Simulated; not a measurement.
The oxygen ion O³⁺; electrons: [He] 2s2 2p1 (2p1/2: 1). The calculation used the in-house radial solver at this level: Dirac Kohn-Sham, BLYP, spin-unpolarised, spherical densities, point nucleus.

Wanted: the radial probability densities P² (large components) of 2p1/2, 2s and 1s, each times its occupation.

1s: outer maximum at 0.129 bohr, ⟨r⟩ = 0.199 bohr, 0 nodes, eigenvalue −587.6 eV; 2p1/2: outer maximum at 0.699 bohr, ⟨r⟩ = 0.918 bohr, 0 nodes, eigenvalue −65.1 eV; 2s: outer maximum at 0.805 bohr, ⟨r⟩ = 0.978 bohr, 1 node, eigenvalue −79.4 eV.

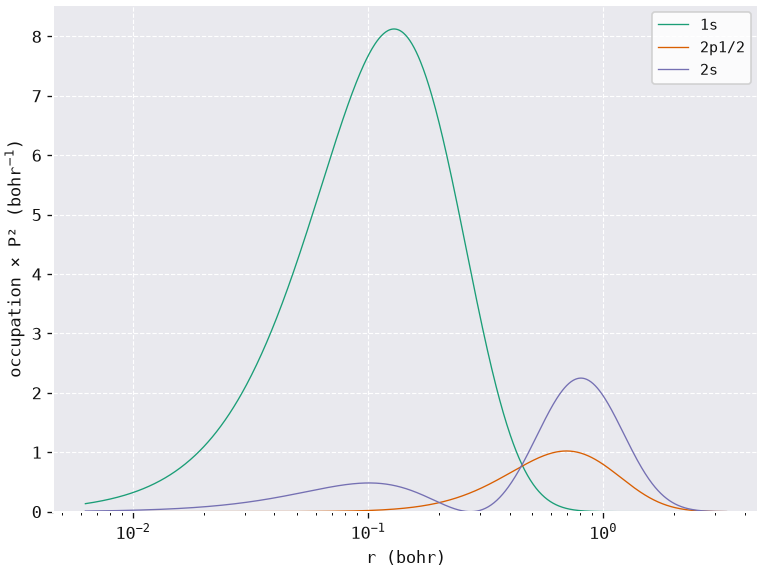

The run behind this needed 0.06 s of wall time on one thread of Arm Neoverse N1. The host was shared with other jobs.
